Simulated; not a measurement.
# Phonon branches of Ca₃GeN

Ca₃GeN (space group Pm3̄m, No. 221); a = 4.755 Å. Frequencies computed with PBEsol by linear response on a 2 × 2 × 2 mesh of wavevectors (a plane-wave cutoff of 420 eV and 8 × 8 × 8 k-points), at the computed lattice constants. The density of states beside it is slightly smoothed.

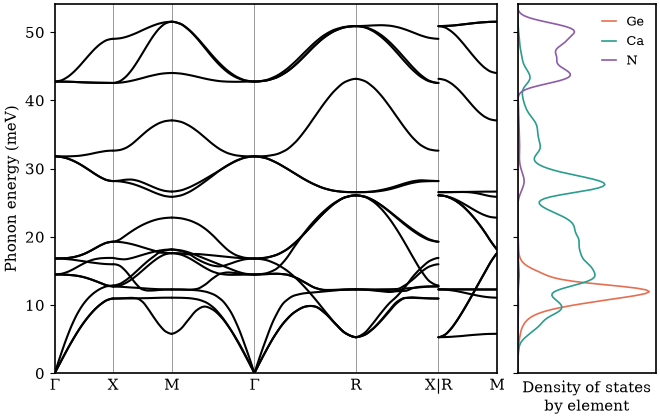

The primitive cell holds five atoms, which makes 15 branches: three acoustic ones and 12 optical ones. The top of the dispersion is 51.5 meV, reached at M. The density of states peaks near 12.2 meV; half of all modes lie below 20.0 meV. Along Γ–X, for example, the two lowest branches coincide: they are the transverse acoustic pair, which reaches 10.9 meV at X. With these modes the heat capacity at 300 K is 91 % of the Dulong–Petit value. The zero-point energy comes to 36 meV per atom.

Cost of the run (DFPT phonons, PBEsol, Ca3GeN, 5 atoms, k-mesh 8×8×8, cutoff 420 eV, q-mesh 2×2×2): 3.5 min of wall time on 4 threads of AMD EPYC 7R43 (Zen 3), shared host.
